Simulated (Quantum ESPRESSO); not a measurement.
# GdTe: orders under biaxial strain

Wanted: the trend of the moments of GdTe with biaxial strain.

Method: PBE; plane waves with SSSP 1.3 efficiency PBE potentials, no spin-orbit coupling, in Quantum ESPRESSO 7.5.

**1. Starting point**

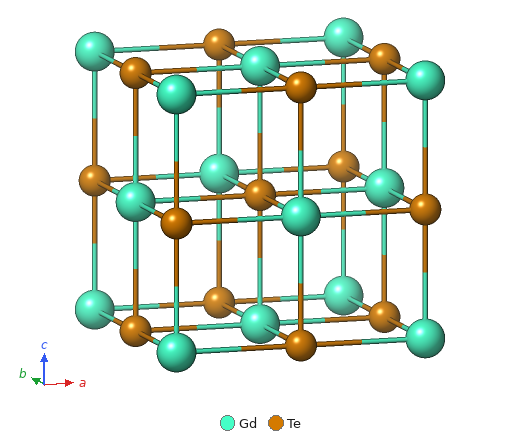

The cell as given, slightly off an axis (gadolinium teal, tellurium orange). This picture shows the conventional cell, with its axes. Some periodic images of atoms are drawn too.

As a file:

```cif
data_structure
_symmetry_space_group_name_H-M 'Fm-3m'
_symmetry_Int_Tables_number 225
_cell_length_a 6.2259
_cell_length_b 6.2259
_cell_length_c 6.2259
_cell_angle_alpha 90.000
_cell_angle_beta 90.000
_cell_angle_gamma 90.000
_cell_volume 241.32
loop_
_atom_site_label
_atom_site_type_symbol
_atom_site_symmetry_multiplicity
_atom_site_Wyckoff_symbol
_atom_site_fract_x
_atom_site_fract_y
_atom_site_fract_z
_atom_site_occupancy
Gd1 Gd 4 a 0.00000 0.00000 0.00000 1
Te1 Te 4 b 0.50000 0.00000 0.00000 1
```

The cell comes from Materials Project 2023-11-01, a database of computed structures, and need not be the stable phase.

**2. Biaxial 0.94, ferro +**

Lengths in the Cartesian xy plane scale by the factor; z is kept. Atoms keep their fractional places. Seeded atoms are those given a starting moment.

File pw.in:

```
&CONTROL
  calculation = 'scf'
  prefix = 'pwscf'
  outdir = './tmp'
  pseudo_dir = './pseudo'
  disk_io = 'nowf'
  tprnfor = .true.
  tstress = .true.
/
&SYSTEM
  ibrav = 0
  celldm(1) = 8
  nat = 2
  ntyp = 2
  ecutwfc = 50
  ecutrho = 400
  nbnd = 22
  occupations = 'smearing'
  smearing = 'fd'
  degauss = 0.00999582
  nspin = 2
  starting_magnetization(1) = 0.3889
  starting_magnetization(2) = 0
/
&ELECTRONS
  conv_thr = 4d-09
  electron_maxstep = 150
  mixing_beta = 0.3
/
ATOMIC_SPECIES
Gd    157.2500 Gd.paw.z_18.atompaw.wentzcovitch.v1.2.upf
Te    127.6000 Te_pbe_v1.uspp.F.UPF
CELL_PARAMETERS alat
   0.0000000000000    0.6912034729129    0.7353228435253
   0.6912034729129    0.0000000000000    0.7353228435253
   0.6912034729129    0.6912034729129    0.0000000000000
ATOMIC_POSITIONS crystal
Gd      0.0000000000    0.0000000000    0.0000000000
Te      0.5000000000    0.5000000000    0.5000000000
K_POINTS automatic
6 6 6 0 0 0
```

Started as:

```
> OMP_NUM_THREADS=1 mpirun -n 2 pw.x -nk 2 -in pw.in > pw.out
```

The log of the run:

```text
Program PWSCF v.7.5 starts

     file Gd.paw.z_18.atompaw.wentzcovitch.v1.2.upf: wavefunction(s)  6S 0P 5D 0D 4F 0F renormalized
     Message from routine setup:
     using ibrav=0 with symmetry is DISCOURAGED, use correct ibrav instead

     K-points division:     npool     =       2
     Subspace diagonalization in iterative solution of the eigenvalue problem:

     bravais-lattice index     =            0
     lattice parameter (alat)  =       8.0000  a.u.
     unit-cell volume          =     359.7409 (a.u.)^3
     number of atoms/cell      =            2
     number of atomic types    =            2
     number of electrons       =        24.00
     number of Kohn-Sham states=           22
     kinetic-energy cutoff     =      50.0000  Ry
     charge density cutoff     =     400.0000  Ry
     scf convergence threshold =      4.0E-09
     mixing beta               =       0.3000
     number of iterations used =            8  plain     mixing
     Exchange-correlation= SLA  PW   PBE  PBE
                           (   1   4   3   4   0   0   0)

     celldm(1)=   8.000000  celldm(2)=   0.000000  celldm(3)=   0.000000
     celldm(4)=   0.000000  celldm(5)=   0.000000  celldm(6)=   0.000000

     crystal axes: (cart. coord. in units of alat)
               a(1) = (   0.000000   0.691203   0.735323 )
               a(2) = (   0.691203   0.000000   0.735323 )
               a(3) = (   0.691203   0.691203   0.000000 )

     reciprocal axes: (cart. coord. in units 2 pi/alat)
               b(1) = ( -0.723376  0.723376  0.679973 )
               b(2) = (  0.723376 -0.723376  0.679973 )
               b(3) = (  0.723376  0.723376 -0.679973 )

     PseudoPot. # 1 for Gd read from file:
     Gd.paw.z_18.atompaw.wentzcovitch.v1.2.upf
     Pseudo is Projector augmented-wave + core cor, Zval = 18.0

     PseudoPot. # 2 for Te read from file:
     Te_pbe_v1.uspp.F.UPF
     Pseudo is Ultrasoft + core correction, Zval =  6.0

     atomic species   valence    mass     pseudopotential
     Gd               18.00   157.25000     Gd( 1.00)
     Te                6.00   127.60000     Te( 1.00)

     Starting magnetic structure
     atomic species   magnetization
     Gd              0.389
     Te              0.000

     16 Sym. Ops., with inversion, found

   Cartesian axes

     site n.     atom                  positions (alat units)
         1        Gd     tau(   1) = (   0.0000000   0.0000000   0.0000000  )
         2        Te     tau(   2) = (   0.6912035   0.6912035   0.7353228  )

     number of k points=    30  Fermi-Dirac smearing, width (Ry)=  0.0100
                       cart. coord. in units 2pi/alat
        k(    1) = (   0.0000000   0.0000000   0.0000000), wk =   0.0046296
        k(    2) = (   0.1205627   0.1205627  -0.1133289), wk =   0.0370370
        k(    3) = (   0.2411253   0.2411253  -0.2266578), wk =   0.0370370
        k(    4) = (  -0.3616880  -0.3616880   0.3399867), wk =   0.0185185
        k(    5) = (   0.2411253  -0.0000000   0.0000000), wk =   0.0185185
        [... 25 further k-points ...]

     Dense  grid:    48561 G-vectors     FFT dimensions: (  54,  54,  50)

     Smooth grid:    17195 G-vectors     FFT dimensions: (  40,  40,  36)

     Generating pointlists ...
     new r_m :   0.2851 (alat units)  2.2810 (a.u.) for type    1
     new r_m :   0.2851 (alat units)  2.2810 (a.u.) for type    2

     Initial potential from superposition of free atoms

     starting charge      23.9946, renormalised to      24.0000
     Starting wfcs are   36 randomized atomic wfcs
     Checking if some PAW data can be deallocated...

     Self-consistent Calculation

     iteration #  1     ecut=    50.00 Ry     beta= 0.30
     Davidson diagonalization with overlap
     ethr =  1.00E-02,  avg # of iterations =  6.0

     total energy              =    -710.29951922 Ry
     estimated scf accuracy    <       0.58287273 Ry

     total magnetization       =     6.04 Bohr mag/cell
     absolute magnetization    =     6.19 Bohr mag/cell

     iteration #  2     ecut=    50.00 Ry     beta= 0.30
     Davidson diagonalization with overlap
     ethr =  2.43E-03,  avg # of iterations =  2.7

     total energy              =    -710.51116546 Ry
     estimated scf accuracy    <       0.80370199 Ry

     total magnetization       =     7.09 Bohr mag/cell
     absolute magnetization    =     7.19 Bohr mag/cell

     [... further iterations left out ...]

     iteration # 19     ecut=    50.00 Ry     beta= 0.30
     Davidson diagonalization with overlap
     ethr =  1.26E-10,  avg # of iterations =  2.0

     total energy              =    -710.68861769 Ry
     estimated scf accuracy    <       0.00000002 Ry

     total magnetization       =     6.82 Bohr mag/cell
     absolute magnetization    =     6.91 Bohr mag/cell

     iteration # 20     ecut=    50.00 Ry     beta= 0.30
     Davidson diagonalization with overlap
     ethr =  6.33E-11,  avg # of iterations =  1.1

     Magnetic moment per site  (integrated on atomic sphere of radius R)
     atom   1 (R=0.285)  charge= 15.5711  magn=  6.7780
     atom   2 (R=0.285)  charge=  3.9636  magn= -0.0358

     End of self-consistent calculation

     [... lines left out ...]
     the Fermi energy is    13.0266 ev

!    total energy              =    -710.68861770 Ry
     estimated scf accuracy    <          1.5E-11 Ry
     smearing contrib. (-TS)   =      -0.00915833 Ry
     internal energy E=F+TS    =    -710.67945937 Ry

     The total energy is F=E-TS. E is the sum of the following terms:
     one-electron contribution =    -112.06380616 Ry
     hartree contribution      =      72.15056374 Ry
     xc contribution           =     -38.32908719 Ry
     ewald contribution        =    -166.90233869 Ry
     one-center paw contrib.   =    -465.53479108 Ry

     total magnetization       =     6.82 Bohr mag/cell
     absolute magnetization    =     6.91 Bohr mag/cell

     convergence has been achieved in  20 iterations

     Forces acting on atoms (cartesian axes, Ry/au):

     atom    1 type  1   force =     0.00000000    0.00000000    0.00000000
     atom    2 type  2   force =     0.00000000    0.00000000   -0.00000000

     Total force =     0.000000     Total SCF correction =     0.000000

     Computing stress (Cartesian axis) and pressure

          total   stress  (Ry/bohr**3)                   (kbar)     P=      113.65
   0.00107485   0.00000000  -0.00000000          158.12        0.00       -0.00
   0.00000000   0.00107485   0.00000000            0.00      158.12        0.00
  -0.00000000  -0.00000000   0.00016800           -0.00       -0.00       24.71

=------------------------------------------------------------------------------=
   JOB DONE.
=------------------------------------------------------------------------------=
```

Run time: 74 s. Hardware: 2 MPI ranks of Arm Neoverse V2, shared host; peak memory 0.63 GiB.

Spin moment in the atom's sphere by atom:

```
atom  spin moment in the atom's sphere (μB)
 Gd1                                   6.78
 Te2                                  -0.04
```

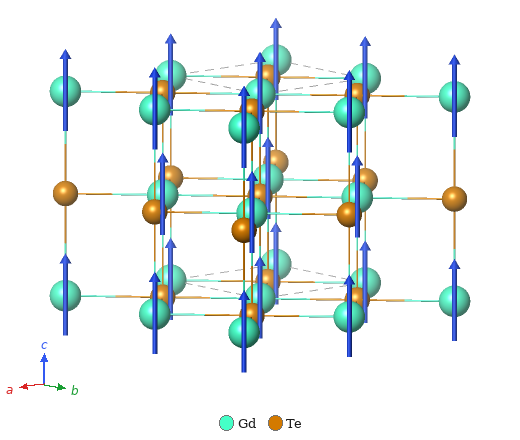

Spin moment in the atom's sphere as arrows, the longest 6.78 μB. Up and down stand for the sign. Arrows give size and sign along the axis of quantisation, drawn up and down the page. 2×2×1 conventional cells are drawn. Some periodic images of atoms are drawn too.

This step gave:

| Quantity | Value |
| --- | --- |
| smearing term TS | 0.1246 eV |
| pressure | 11.36 GPa |
| magnetization | 6.817 μB |
| absolute magnetization | 6.912 μB |
| final state | ferromagnetic |

**3. Biaxial 0.94, antiferro q=(0,0,1/2) +-**

The wavevector q is in fractions of the reciprocal vectors of the crystal's primitive cell, as the cells of these inputs are built from it; moments change sign between cells as cos(2π q·R).

File pw.in:

```
&CONTROL
  calculation = 'scf'
  prefix = 'pwscf'
  outdir = './tmp'
  pseudo_dir = './pseudo'
  disk_io = 'nowf'
  tprnfor = .true.
  tstress = .true.
/
&SYSTEM
  ibrav = 0
  celldm(1) = 8
  nat = 4
  ntyp = 3
  ecutwfc = 50
  ecutrho = 400
  nbnd = 33
  occupations = 'smearing'
  smearing = 'fd'
  degauss = 0.00999582
  nspin = 2
  starting_magnetization(1) = 0.3889
  starting_magnetization(2) = -0.3889
  starting_magnetization(3) = 0
/
&ELECTRONS
  conv_thr = 8d-09
  electron_maxstep = 150
  mixing_beta = 0.3
/
ATOMIC_SPECIES
Gd1   157.2500 Gd.paw.z_18.atompaw.wentzcovitch.v1.2.upf
Gd2   157.2500 Gd.paw.z_18.atompaw.wentzcovitch.v1.2.upf
Te    127.6000 Te_pbe_v1.uspp.F.UPF
CELL_PARAMETERS alat
   0.0000000000000    0.6912034729129    0.7353228435253
   0.6912034729129    0.0000000000000    0.7353228435253
   1.3824069458281    1.3824069458281    0.0000000000000
ATOMIC_POSITIONS crystal
Gd1     0.0000000000    0.0000000000    0.0000000000
Gd2     0.0000000000    0.0000000000    0.5000000000
Te      0.5000000000    0.5000000000    0.2500000000
Te      0.5000000000    0.5000000000    0.7500000000
K_POINTS automatic
6 6 3 0 0 0
```

The log of the run:

```text
     [... lines left out ...]
Program PWSCF v.7.5 starts
     [... lines left out ...]
     number of atoms/cell      =            4
     [... lines left out ...]
     number of electrons       =        48.00
     number of Kohn-Sham states=           33
     kinetic-energy cutoff     =      50.0000  Ry
     charge density cutoff     =     400.0000  Ry
     scf convergence threshold =      8.0E-09
     [... lines left out ...]
      4 Sym. Ops., with inversion, found
     [... lines left out ...]
     number of k points=    34  Fermi-Dirac smearing, width (Ry)=  0.0100
     [... lines left out ...]
     iteration # 30     ecut=    50.00 Ry     beta= 0.30
     [... lines left out ...]
     Magnetic moment per site  (integrated on atomic sphere of radius R)
     atom   1 (R=0.285)  charge= 15.5729  magn=  6.8467
     atom   2 (R=0.285)  charge= 15.5730  magn= -6.8466
     atom   3 (R=0.285)  charge=  3.9632  magn= -0.0000
     atom   4 (R=0.285)  charge=  3.9632  magn= -0.0000
     [... lines left out ...]
     the Fermi energy is    13.0018 ev
!    total energy              =   -1421.38166025 Ry
     estimated scf accuracy    <          7.1E-09 Ry
     smearing contrib. (-TS)   =      -0.01702937 Ry
     [... lines left out ...]
     total magnetization       =     0.00 Bohr mag/cell
     absolute magnetization    =    14.15 Bohr mag/cell
     convergence has been achieved in  30 iterations
     [... lines left out ...]
     Total force =     0.000018     Total SCF correction =     0.000108
     [... lines left out ...]
          total   stress  (Ry/bohr**3)                   (kbar)     P=      112.71
     [... lines left out ...]
```

Run time: 6.4 min. Hardware: 2 MPI ranks; peak memory 1.2 GiB; 13 min of CPU time.

Spin moment in the atom's sphere by atom:

```
atom  spin moment in the atom's sphere (μB)
 Gd1                                   6.85
 Gd2                                  -6.85
 Te3                                   0.00
 Te4                                   0.00
```

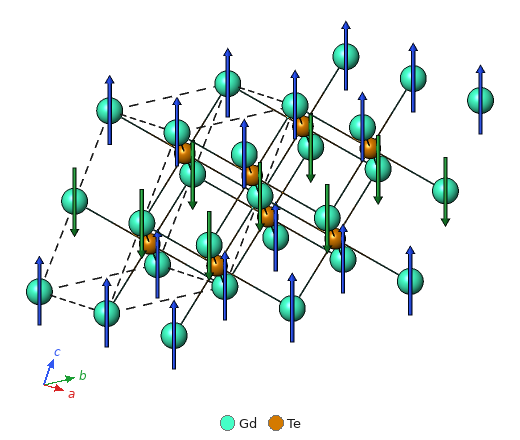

Spin moment in the atom's sphere as arrows, the longest 6.85 μB. Up and down stand for the sign. Arrows give size and sign along the axis of quantisation, drawn up and down the page. The two directions have two colours. Bonds to atoms that aren't drawn are left out. 2×2×1 cells are drawn. Some periodic images of atoms are drawn too.

Numbers from this step:

| Item | Value |
| --- | --- |
| smearing term TS | 0.2317 eV |
| pressure | 11.27 GPa |
| magnetization | 0 μB |
| absolute magnetization | 14.15 μB |
| final state | antiferromagnetic |

**4. Biaxial 0.94, no spin polarisation**

File pw.in:

```
&CONTROL
  calculation = 'scf'
  prefix = 'pwscf'
  outdir = './tmp'
  pseudo_dir = './pseudo'
  disk_io = 'nowf'
  tprnfor = .true.
  tstress = .true.
/
&SYSTEM
  ibrav = 0
  celldm(1) = 8
  nat = 2
  ntyp = 2
  ecutwfc = 50
  ecutrho = 400
  nbnd = 19
  occupations = 'smearing'
  smearing = 'fd'
  degauss = 0.00999582
/
&ELECTRONS
  conv_thr = 4d-09
  electron_maxstep = 150
  mixing_beta = 0.3
/
ATOMIC_SPECIES
Gd    157.2500 Gd.paw.z_18.atompaw.wentzcovitch.v1.2.upf
Te    127.6000 Te_pbe_v1.uspp.F.UPF
CELL_PARAMETERS alat
   0.0000000000000    0.6912034729129    0.7353228435253
   0.6912034729129    0.0000000000000    0.7353228435253
   0.6912034729129    0.6912034729129    0.0000000000000
ATOMIC_POSITIONS crystal
Gd      0.0000000000    0.0000000000    0.0000000000
Te      0.5000000000    0.5000000000    0.5000000000
K_POINTS automatic
6 6 6 0 0 0
```

The log of the run:

```text
     [... lines left out ...]
Program PWSCF v.7.5 starts
     [... lines left out ...]
     number of atoms/cell      =            2
     [... lines left out ...]
     number of electrons       =        24.00
     number of Kohn-Sham states=           19
     kinetic-energy cutoff     =      50.0000  Ry
     charge density cutoff     =     400.0000  Ry
     scf convergence threshold =      4.0E-09
     [... lines left out ...]
     16 Sym. Ops., with inversion, found
     [... lines left out ...]
     number of k points=    30  Fermi-Dirac smearing, width (Ry)=  0.0100
     [... lines left out ...]
     iteration # 17     ecut=    50.00 Ry     beta= 0.30
     [... lines left out ...]
     the Fermi energy is    12.2892 ev
!    total energy              =    -710.21653273 Ry
     estimated scf accuracy    <          5.3E-10 Ry
     smearing contrib. (-TS)   =      -0.08734157 Ry
     [... lines left out ...]
     convergence has been achieved in  17 iterations
     [... lines left out ...]
     Total force =     0.000000     Total SCF correction =     0.000000
     [... lines left out ...]
          total   stress  (Ry/bohr**3)                   (kbar)     P=      107.08
     [... lines left out ...]
```

The job ended after 36 s (2 MPI ranks; peak memory 0.57 GiB).

Read from the output:

- smearing term TS: 1.188 eV
- pressure: 10.71 GPa
- final state: non-magnetic (no spin polarisation)

**5. Biaxial 1.04, no spin polarisation**

Edit pw.in of step 4 so:

```diff
@@ -30,5 +30,5 @@
 CELL_PARAMETERS alat
-   0.0000000000000    0.6912034729129    0.7353228435253
-   0.6912034729129    0.0000000000000    0.7353228435253
-   0.6912034729129    0.6912034729129    0.0000000000000
+   0.0000000000000    0.7647357572654    0.7353228435253
+   0.7647357572654    0.0000000000000    0.7353228435253
+   0.7647357572654    0.7647357572654    0.0000000000000
 ATOMIC_POSITIONS crystal
```

The log of the run:

```text
     [... lines left out ...]
Program PWSCF v.7.5 starts
     [... lines left out ...]
     number of atoms/cell      =            2
     [... lines left out ...]
     number of electrons       =        24.00
     number of Kohn-Sham states=           19
     kinetic-energy cutoff     =      50.0000  Ry
     charge density cutoff     =     400.0000  Ry
     scf convergence threshold =      4.0E-09
     [... lines left out ...]
     16 Sym. Ops., with inversion, found
     [... lines left out ...]
     number of k points=    30  Fermi-Dirac smearing, width (Ry)=  0.0100
     [... lines left out ...]
     iteration # 22     ecut=    50.00 Ry     beta= 0.30
     [... lines left out ...]
[key lines of the parts left out:]
total energy              =    -710.23999095 Ry
```

Wall time 48 s (2 MPI ranks); peak memory 0.69 GiB.

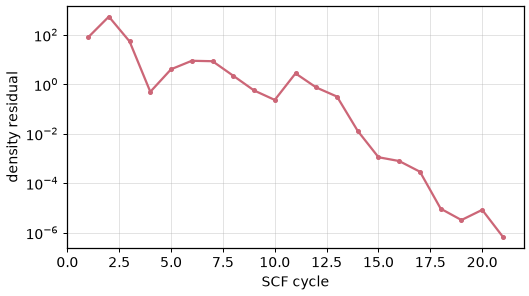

Residual by cycle in this run.

The run was cut off at its time limit.

After 21 cycles the residual stands at 6.8e-7.

**6. All points**

The runs not shown differ from these in the moved quantity alone.

States, by row:

```
biaxial        ferro +  antiferro q=(0,0,1/2) +-  no spin polarisation
   0.94  ferromagnetic         antiferromagnetic          non-magnetic
   0.96  ferromagnetic         antiferromagnetic          non-magnetic
   0.98  ferromagnetic         antiferromagnetic          non-magnetic
      1  ferromagnetic         antiferromagnetic          non-magnetic
   1.02  ferromagnetic         antiferromagnetic          non-magnetic
   1.04  ferromagnetic         antiferromagnetic                     -
   1.06  ferromagnetic                         -                     -
```

Table of largest site moment by biaxial:

```
biaxial (factor)  ferro + (μB)  antiferro q=(0,0,1/2) +- (μB)
          0.9400          6.78                           6.85
          0.9600          6.78                           6.85
          0.9800          6.78                           6.85
          1.0000          6.78                           6.85
          1.0200          6.77                           6.83
          1.0400          6.76                           6.82
          1.0600          6.76                              -
```

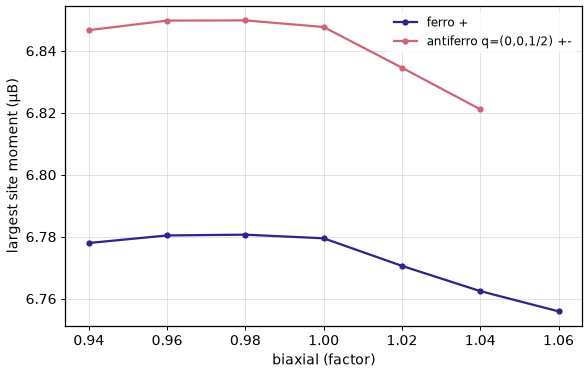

Largest site moment against biaxial.

The energy less that of the parallel start by biaxial; values in meV a seeded atom:

```
biaxial (factor)  antiferro q=(0,0,1/2) +-  no spin polarisation
          0.9400                     -30.1                  6423
          0.9600                     -29.2                  6431
          0.9800                     -28.0                  6430
          1.0000                     -26.9                  6422
          1.0200                     -25.6                  6408
          1.0400                     -24.0                     -
          1.0600                         -                     -
```

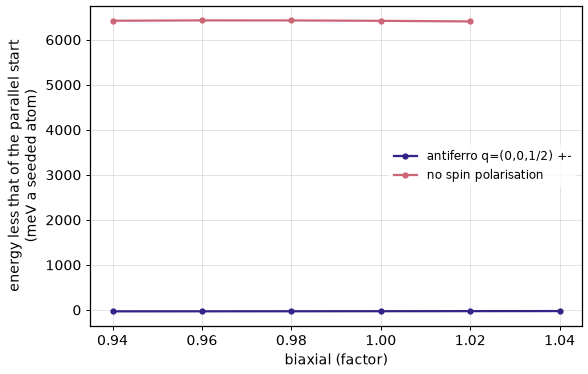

Energy less that of the parallel start, plotted against biaxial.

Table of energy over the lowest by biaxial; values in meV an atom:

```
biaxial (factor)  ferro +  antiferro q=(0,0,1/2) +-  no spin polarisation
          0.9400      179                       164                  3391
          0.9600     88.6                      74.0                  3304
          0.9800     35.8                      21.8                  3251
          1.0000     13.4                         0                  3224
          1.0200     15.2                      2.39                  3219
          1.0400     35.9                      23.9                     -
          1.0600     71.4                         -                     -
```

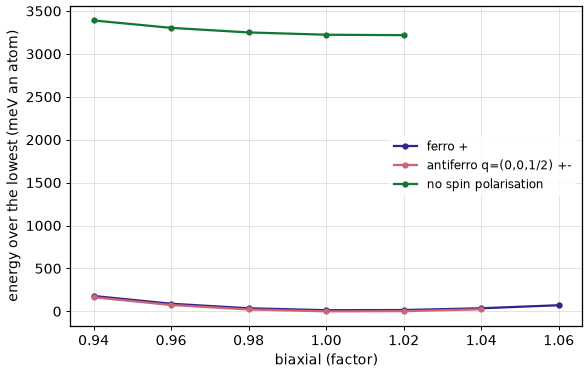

Energy over the lowest against biaxial.

**7. What came out**

| Property | Result |
| --- | --- |
| moment, parallel start | 6.76 to 6.78 μB |
| states met from these starts | antiferromagnetic and ferromagnetic |

In words: The moment of the parallel start goes from 6.78 μB at 0.94 to 6.76 μB at 1.06. The net moment of the cell goes from 6.82 to 6.84 μB. The radius of the spheres follows the nearest distance, so part of the change of the site moments is the spheres'. The largest moment of the start antiferro q=(0,0,1/2) +- lies between 6.82 and 6.85 μB. Dashes mark runs that did not finish or were not started for lack of time. The start antiferro q=(0,0,1/2) +- lies under the parallel one at every finished point, by 24.0 to 30.1 meV a seeded atom. The 4f shell is half filled, so the spin-only picture is fair. Without a U the 4f states are treated as itinerant, which they seldom are. Energies are free energies at an electronic temperature of 1580 K, which lowers moments and differences where the moments are itinerant.

[Logs and program files are shortened in this print: banners, set-up blocks, solver, clock and traceback lines can be left out without a mark of their own.]

[Logs are printed without paths, hosts, clocks, repeated set-up lines and the standing remarks that a program may print on its own settings, such as how far it seeks lower states.]

[Hosts, paths, dates, database ids (printed as entryN), source tags and the programs' standing remarks are cut or masked in the printed files.]

[Where a cell is said to come from a database of computed structures, the database is the Materials Project.]
